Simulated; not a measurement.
**C3H5O (charge +1): geometry relaxation**

The run: geometry relaxation of C3H5O, charge +1. Method and program: RKS PBE0-D4/def2-TZVP.

Figures and captions count atoms from 1; the log counts them from 0 in places.

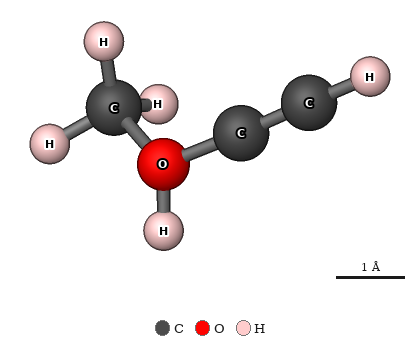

Figure 1. The input geometry (ball-and-stick view, seen at a tilt).

Key numbers

| quantity | value |
| --- | --- |
| outcome | converged |
| total energy | −5223.5587 eV |
| mean-field energy | −5223.4747 eV |
| dispersion energy | −0.0840 eV |
| SCF solution under orbital rotations | stable |
| largest force (length of the vector) at the end | 0.002 eV/Å |
| hardware | 2 threads of Arm Neoverse V2, 95 GiB of memory available, shared host |
| wall time | 17 s (CPU time 33 s) |
| peak memory | 0.26 GiB |

Input
```yaml
crystal:
  periodic: [false, false, false]
  atoms:
    - {symbol: C, position_ang: [-0.250565, 1.745233, -1.382750]}
    - {symbol: C, position_ang: [0.049276, 0.675547, -0.894546]}
    - {symbol: C, position_ang: [-0.027797, -0.795855, 1.121258]}
    - {symbol: O, position_ang: [0.413285, -0.489538, -0.313385]}
    - {symbol: H, position_ang: [-0.518803, 2.696831, -1.833416]}
    - {symbol: H, position_ang: [0.397854, -1.267226, -0.930490]}
    - {symbol: H, position_ang: [0.325914, 0.073887, 1.700374]}
    - {symbol: H, position_ang: [0.510676, -1.723781, 1.380493]}
    - {symbol: H, position_ang: [-1.127517, -0.898583, 1.108153]}
basis:
  gaussian: {orbitals: def2-TZVP}
total_charge: 1
hamiltonian: {xc: pbe0, dispersion: d4}
relax: {f_tol: 0.005, max_steps: 200}
```

Launch command:
```bash
dft run in.yaml --threads 2 --pin off --events-out ev --progress --plain --max-ram 4352MiB
```

The program's output
```
Functional definition: PBE0
  name "PBE0"
  cite "Adamo & Barone, J. Chem. Phys. 110, 6158 (1999) doi:10.1063/1.478522"
  cite "Perdew, Burke & Ernzerhof, Phys. Rev. Lett. 77, 3865 (1996) doi:10.1103/PhysRevLett.77.3865"
  parent pbe
  parameter a = 0.25
  parameter kappa = 0.804
  parameter beta = 0.06672455060314922
  exchange = (1 - a)*pbe_x(kappa = kappa, mu = beta*pi^2/3) + a*exact_x
  correlation = pbe_c(beta = beta)
911 factors; their error is unknown
mean field evaluation 1: about -5214.7770 eV, gradient 6.5e1 eV
mean field evaluation 2: about -5215.3004 eV, gradient 6.4e1 eV
mean field evaluation 4: about -5223.3376 eV, gradient 5.5e0 eV
mean field evaluation 8: about -5223.4048 eV, gradient 2.5e-1 eV
mean field evaluation 16: about -5223.4071 eV, gradient 3.2e-4 eV
mean field -5223.40711285 eV, -191.9566708449 hartree, gradient 5.0e-5 eV, S^2 0.000000; 0 other end points of the search recorded, 0 dependent functions left out
the calculation of the forces begins
reference -5223.40714015 eV, -191.9566718479 hartree; 15, 15 occupied and 139, 139 virtual orbitals, 911 factors
relax step   1: F+E_penalty+E_count = -5223.49024341 eV  Δ(F+E_penalty+E_count) = +0.000e0 eV  max|allowed force component| = 1.763e0 eV/Å  Δτ_max = 0.0000 Å  (28 SCF iters, accepted)
these checks for a lower state are left out or cut short: starts, cluster_reference, orbital_swaps, neighbouring_geometries, increment
911 factors; their error is unknown
mean field -5223.47148752 eV, -191.9590365701 hartree, gradient 1.2e-5 eV, S^2 0.000000; 0 other end points of the search recorded, 0 dependent functions left out
the calculation of the forces begins
reference -5223.47151461 eV, -191.9590375657 hartree; 15, 15 occupied and 139, 139 virtual orbitals, 911 factors
relax step   2: F+E_penalty+E_count = -5223.55528458 eV  Δ(F+E_penalty+E_count) = -6.504e-2 eV  max|allowed force component| = 2.188e-1 eV/Å  Δτ_max = 0.0515 Å  (32 SCF iters, accepted)
these checks for a lower state are left out or cut short: starts, cluster_reference, orbital_swaps, neighbouring_geometries, increment
911 factors; their error is unknown
mean field evaluation 32: about -5223.4745 eV, gradient 1.1e-5 eV
mean field -5223.47449907 eV, -191.9591472425 hartree, gradient 1.1e-5 eV, S^2 0.000000; 0 other end points of the search recorded, 0 dependent functions left out
the calculation of the forces begins
reference -5223.47452609 eV, -191.9591482358 hartree; 15, 15 occupied and 139, 139 virtual orbitals, 911 factors
relax step   3: F+E_penalty+E_count = -5223.55845355 eV  Δ(F+E_penalty+E_count) = -3.169e-3 eV  max|allowed force component| = 6.168e-2 eV/Å  Δτ_max = 0.0139 Å  (33 SCF iters, accepted)
these checks for a lower state are left out or cut short: starts, cluster_reference, orbital_swaps, neighbouring_geometries, increment
911 factors; their error is unknown
mean field -5223.47460674 eV, -191.9591511993 hartree, gradient 1.1e-5 eV, S^2 0.000000; 0 other end points of the search recorded, 0 dependent functions left out
the calculation of the forces begins
reference -5223.47463375 eV, -191.9591521920 hartree; 15, 15 occupied and 139, 139 virtual orbitals, 911 factors
relax step   4: F+E_penalty+E_count = -5223.55861142 eV  Δ(F+E_penalty+E_count) = -1.579e-4 eV  max|allowed force component| = 3.007e-2 eV/Å  Δτ_max = 0.0060 Å  (35 SCF iters, accepted)
these checks for a lower state are left out or cut short: starts, cluster_reference, orbital_swaps, neighbouring_geometries, increment
911 factors; their error is unknown
mean field -5223.47462449 eV, -191.9591518518 hartree, gradient 1.1e-5 eV, S^2 0.000000; 0 other end points of the search recorded, 0 dependent functions left out
the calculation of the forces begins
reference -5223.47465149 eV, -191.9591528438 hartree; 15, 15 occupied and 139, 139 virtual orbitals, 911 factors
relax step   5: F+E_penalty+E_count = -5223.55866565 eV  Δ(F+E_penalty+E_count) = -5.423e-5 eV  max|allowed force component| = 1.169e-2 eV/Å  Δτ_max = 0.0063 Å  (33 SCF iters, accepted)
these checks for a lower state are left out or cut short: starts, cluster_reference, orbital_swaps, neighbouring_geometries, increment
911 factors; their error is unknown
mean field -5223.47463738 eV, -191.9591523254 hartree, gradient 1.1e-5 eV, S^2 0.000000; 0 other end points of the search recorded, 0 dependent functions left out
the calculation of the forces begins
reference -5223.47466437 eV, -191.9591533174 hartree; 15, 15 occupied and 139, 139 virtual orbitals, 911 factors
relax step   6: F+E_penalty+E_count = -5223.55868382 eV  Δ(F+E_penalty+E_count) = -1.817e-5 eV  max|allowed force component| = 2.261e-3 eV/Å  Δτ_max = 0.0031 Å  (34 SCF iters, accepted)
911 factors; their error is unknown
mean field evaluation 64: about -5223.4142 eV, gradient 5.2e0 eV
```

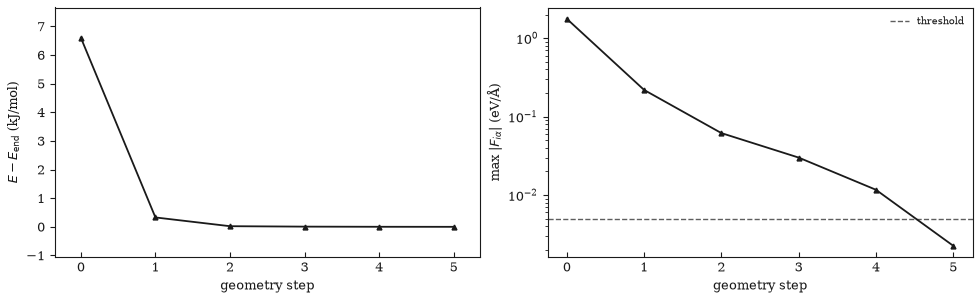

Figure 2. Progress of the relaxation, step by step (the first geometry is step 0 here and step 1 in the log).

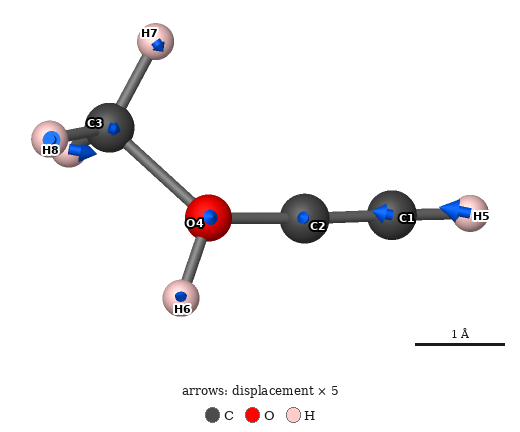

Figure 3. The starting structure with the displacements as blue arrows, magnified 5 times (ball-and-stick view, seen at a tilt). The two geometries are laid on each other by the best rigid fit. After 5 geometry steps the energy has fallen by 6.60 kJ/mol. The largest force component goes from 1.8 to 0.0023 eV/Å. H5 moves most after the best rigid fit: 0.073 Å. Largest moves by element: H 0.073 Å, C 0.048 Å, O 0.031 Å. Among the contacts that change: C1–C2 1.213 → 1.189 Å, C3–H7 1.103 → 1.086 Å, C1–H5 1.087 → 1.069 Å, O4–H6 0.993 → 0.978 Å. (Atoms are counted from 1 in the order of the input.)

```
mean field -5223.47463738 eV, -191.9591523254 hartree, gradient 1.1e-5 eV, S^2 0.000000; 1 other end points of the search recorded, 0 dependent functions left out
the calculation of the forces begins
reference -5223.47466437 eV, -191.9591533174 hartree; 15, 15 occupied and 139, 139 virtual orbitals, 911 factors
Total energy: -5223.55871082 eV, -191.9622419672 hartree
Atom 0 at    -0.254439     1.709602    -1.350871 Å, force    -0.000669    -0.000288     0.000557 eV/Å
Atom 1 at     0.062346     0.663601    -0.883496 Å, force     0.000462    -0.000448    -0.000073 eV/Å
Atom 2 at    -0.026586    -0.776575     1.101253 Å, force    -0.001111     0.000091     0.000379 eV/Å
Atom 3 at     0.443936    -0.490126    -0.314329 Å, force    -0.000496    -0.000205    -0.002261 eV/Å
Atom 4 at    -0.536630     2.645215    -1.784901 Å, force     0.000216     0.000180     0.000116 eV/Å
Atom 5 at     0.388029    -1.256580    -0.919192 Å, force     0.000673     0.000323     0.001086 eV/Å
Atom 6 at     0.330787     0.075169     1.671816 Å, force     0.000009     0.000359     0.000284 eV/Å
Atom 7 at     0.475213    -1.702336     1.369763 Å, force    -0.000065    -0.000533     0.000002 eV/Å
Atom 8 at    -1.110332    -0.851455     1.065648 Å, force     0.000982     0.000520    -0.000092 eV/Å
Dipole moment:    -0.045668    -0.527582     0.156020 e Å
```

Trajectory as extended XYZ (Å, eV, eV/Å), 6 frames, from step=1 to step=6
```
9
Properties=species:S:1:pos:R:3:forces:R:3 step=1 energy=-5223.49024
C    -0.2506    1.7452   -1.3827    0.4816  -1.7415   0.7985
C     0.0493    0.6755   -0.8945   -0.5432   1.7633  -0.7525
C    -0.0278   -0.7959    1.1213   -0.1048   0.0352   0.2295
O     0.4133   -0.4895   -0.3134   -0.0897  -0.1633  -0.3959
H    -0.5188    2.6968   -1.8334    0.1554  -0.5463   0.2567
H     0.3979   -1.2672   -0.9305   -0.0409   0.5604   0.4205
H     0.3259    0.0739    1.7004   -0.1806  -0.4394  -0.3431
H     0.5107   -1.7238    1.3805   -0.2712   0.4725  -0.1810
H    -1.1275   -0.8986    1.1082    0.5933   0.0591  -0.0329
9
Properties=species:S:1:pos:R:3:forces:R:3 step=2 energy=-5223.55529
C    -0.2498    1.7174   -1.3598   -0.0703   0.2188  -0.1027
C     0.0542    0.6709   -0.8866    0.0473  -0.2184   0.1243
C    -0.0281   -0.7831    1.1108   -0.0050   0.0227  -0.0332
O     0.4281   -0.4864   -0.3139   -0.0247  -0.0733  -0.1104
H    -0.5236    2.6569   -1.8012    0.0430  -0.1461   0.0717
H     0.3873   -1.2561   -0.9229   -0.0107   0.1780   0.1318
H     0.3252    0.0770    1.6801   -0.0570  -0.1302  -0.0773
H     0.4945   -1.7060    1.3676   -0.0880   0.1349  -0.0175
H    -1.1155   -0.8741    1.0815    0.1654   0.0138   0.0134
9
Properties=species:S:1:pos:R:3:forces:R:3 step=3 energy=-5223.55845
C    -0.2514    1.7132   -1.3546   -0.0025  -0.0109   0.0047
C     0.0575    0.6665   -0.8836    0.0024  -0.0105   0.0103
C    -0.0271   -0.7796    1.1052    0.0171   0.0183  -0.0617
O     0.4359   -0.4880   -0.3149    0.0010  -0.0213   0.0389
H    -0.5282    2.6484   -1.7916   -0.0058   0.0191  -0.0062
H     0.3846   -1.2541   -0.9204   -0.0046   0.0043   0.0017
H     0.3254    0.0754    1.6734    0.0022   0.0076   0.0068
H     0.4853   -1.7006    1.3690    0.0011  -0.0076   0.0062
H    -1.1098   -0.8646    1.0731   -0.0109   0.0010  -0.0008
9
Properties=species:S:1:pos:R:3:forces:R:3 step=4 energy=-5223.55861
C    -0.2521    1.7116   -1.3525   -0.0042  -0.0044   0.0021
C     0.0588    0.6650   -0.8826    0.0010   0.0111  -0.0078
C    -0.0266   -0.7783    1.1032    0.0068   0.0089  -0.0301
O     0.4391   -0.4892   -0.3147    0.0055  -0.0118   0.0283
H    -0.5309    2.6471   -1.7886   -0.0014   0.0047   0.0001
H     0.3846   -1.2552   -0.9196   -0.0020  -0.0068  -0.0079
H     0.3268    0.0762    1.6718    0.0006   0.0030   0.0060
H     0.4823   -1.7005    1.3697    0.0000  -0.0047   0.0053
H    -1.1097   -0.8602    1.0691   -0.0063   0.0001   0.0040
9
Properties=species:S:1:pos:R:3:forces:R:3 step=5 energy=-5223.55867
C    -0.2533    1.7099   -1.3514   -0.0035  -0.0008   0.0046
C     0.0620    0.6637   -0.8834    0.0045  -0.0022  -0.0016
C    -0.0267   -0.7767    1.1010    0.0081  -0.0033   0.0094
O     0.4437   -0.4903   -0.3146   -0.0117   0.0026  -0.0007
H    -0.5356    2.6458   -1.7847    0.0011   0.0008  -0.0021
H     0.3862   -1.2566   -0.9197    0.0015   0.0000   0.0021
H     0.3291    0.0761    1.6712   -0.0005  -0.0002  -0.0019
H     0.4772   -1.7011    1.3702   -0.0006   0.0001  -0.0005
H    -1.1104   -0.8542    1.0669    0.0012   0.0031  -0.0093
9
Properties=species:S:1:pos:R:3:forces:R:3 step=6 energy=-5223.55868
C    -0.2544    1.7096   -1.3509   -0.0007  -0.0003   0.0006
C     0.0623    0.6636   -0.8835    0.0005  -0.0004  -0.0001
C    -0.0266   -0.7766    1.1013   -0.0011   0.0001   0.0004
O     0.4439   -0.4901   -0.3143   -0.0005  -0.0002  -0.0023
H    -0.5366    2.6452   -1.7849    0.0002   0.0002   0.0001
H     0.3880   -1.2566   -0.9192    0.0007   0.0003   0.0011
H     0.3308    0.0752    1.6718    0.0000   0.0004   0.0003
H     0.4752   -1.7023    1.3698   -0.0001  -0.0005   0.0000
H    -1.1103   -0.8515    1.0656    0.0010   0.0005  -0.0001
```

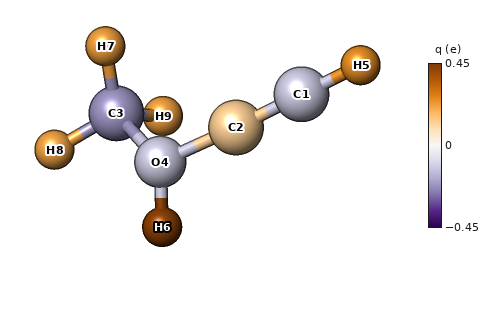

Figure 4. Mulliken charges, as the colour of each atom (ball-and-stick view, seen at a tilt; atoms are numbered from 1 in the order of the input). By element: C −0.21 to +0.12, O −0.11 and H +0.21 to +0.43 e.
